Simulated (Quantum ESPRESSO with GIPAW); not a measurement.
# Off-centring in BaZrO3 seen by 137Ba

In the cubic cell the series varies the shift of Zr along [001] from the centre of its octahedron, all other atoms held. GIPAW with PBEsol and plane-wave PAW files from pslibrary 1.0.0 recipes (Ba spn, Zr spn, O n), cutoffs 55 and 330 Ry, a 6×6×6 mesh in every shielding run (Quantum ESPRESSO with GIPAW, a patched development version), without spin-orbit coupling. The atoms are held where the series puts them. The cells were built for this series from an entry of the Crystallography Open Database for this compound, not from a prototype; it need not be the form that is stable at ambient conditions.

One member of the series, BaZrO3 (P4mm) at 0.12 Å, as used in the shielding run:

```xyz
5
Lattice="4.1913 0.0000 0.0000 0.0000 4.1913 0.0000 0.0000 0.0000 4.1913" Properties=species:S:1:pos:R:3 pbc="T T T"
Ba    0.0000    0.0000    0.0000
Zr    2.0957    2.0957    2.2157
O     2.0957    2.0957    0.0000
O     2.0957    0.0000    2.0957
O     0.0000    2.0957    2.0957
```

```
shift d (Å)  d² (Å²)  mean bond at Ba (Å)  σ_iso of Ba (ppm)
          0   0.0000               2.9637            4903.93
       0.03   0.0009               2.9637            4903.81
       0.06   0.0036               2.9637            4903.30
       0.09   0.0081               2.9637            4902.55
       0.12   0.0144               2.9637            4901.43
       0.15   0.0225               2.9637            4899.92
       0.18   0.0324               2.9637                  ?
       0.21   0.0441               2.9637            4895.52
       0.24   0.0576               2.9637            4892.55
```

**Task.** Fit σ_iso of Ba against x, the square of the shift in Å²; judge whether a straight line is enough, and predict the withheld row (x = 0.0324 Å²).

1. The 8 known rows give Σx = 0.1512, Σy = 39203.01, Σx² = 0.00605556 and Σxy = 740.308068.

2. Slope b = (nΣxy − ΣxΣy)/(nΣx² − (Σx)²) = -196.64 and intercept a = (Σy − bΣx)/n = 4904.09 ppm.

3. Residuals y − a − bx, in the order of the table: -0.16, -0.11, -0.08, +0.05, +0.17, +0.25, +0.10, -0.22 ppm; r.m.s. 0.16 ppm, R² = 0.998. They bend, and a quadratic term takes most of them away: y = 4903.9361 − 166.8262 x − 537.4558 x², r.m.s. 0.015 ppm.

4. At x = 0.0324 Å², inside the fitted range, the line gives 4897.72 ppm and the parabola 4897.97 ppm.

5. The run gives 4897.97 ppm. The line misses by -0.25 ppm, the parabola by less than the last digit shown; that is within twice the r.m.s. of the parabola. Verdict: a line is not enough; the parabola both fits and predicts better.

Between neighbouring rows of the full table the slope is -1.3 ppm for 0.01 Å² of d² at the low end and -2.2 at the high end. The cubic cell has a mirror across the shift, so a quantity of the moved atom, or a mean over an element, is even in d: hence the fit against d². The macroscopic shape term is left out. It is common to all sites of a cell; for a sphere, judged roughly from the xx and yy parts of the valence susceptibility, it lies between 5.7 and 6.6 ppm in these runs.

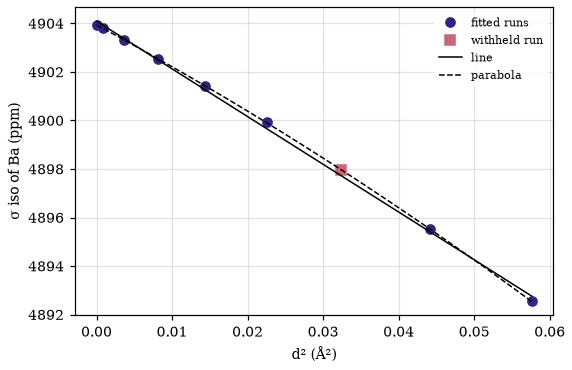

σ_iso of Ba against d².

Measured cost of this study's runs, whether or not they are used above (PBEsol, BaZrO3, 5 atoms, k-mesh 6×6×6, cutoff 55 Ry), on shared hosts:

| program | run | hardware | runs | wall time |
| --- | --- | --- | --- | --- |
| Quantum ESPRESSO's pw.x | SCF | 4 MPI ranks of Arm Neoverse N1 | 2 | 80 s to 2.7 min each |
| Quantum ESPRESSO's gipaw.x | NMR shieldings | 4 MPI ranks of Arm Neoverse N1 | 1 | 13 min |
| Quantum ESPRESSO's pw.x | SCF | 4 MPI ranks of Arm Neoverse V1 | 8 | 42 to 91 s each |
| Quantum ESPRESSO's gipaw.x | NMR shieldings | 4 MPI ranks of Arm Neoverse V1 | 4 | 7.7 to 7.8 min each |
| Quantum ESPRESSO's pw.x | SCF | 4 MPI ranks of Arm Neoverse V2 | 8 | 22 to 60 s each |
| Quantum ESPRESSO's gipaw.x | NMR shieldings | 4 MPI ranks of Arm Neoverse V2 | 4 | 3 to 6 min each |

Each time is that of one step. Some steps read the files of earlier runs, which need not all be listed here.

[Logs are printed without paths, hosts, clocks, repeated set-up lines and the standing remarks that a program may print on its own settings, such as how far it seeks lower states.]

[Hosts, paths, dates, database ids (printed as entryN), source tags and the programs' standing remarks are cut or masked in the printed files.]

[This study's Quantum ESPRESSO runs used a patched development version (8.0dev).]
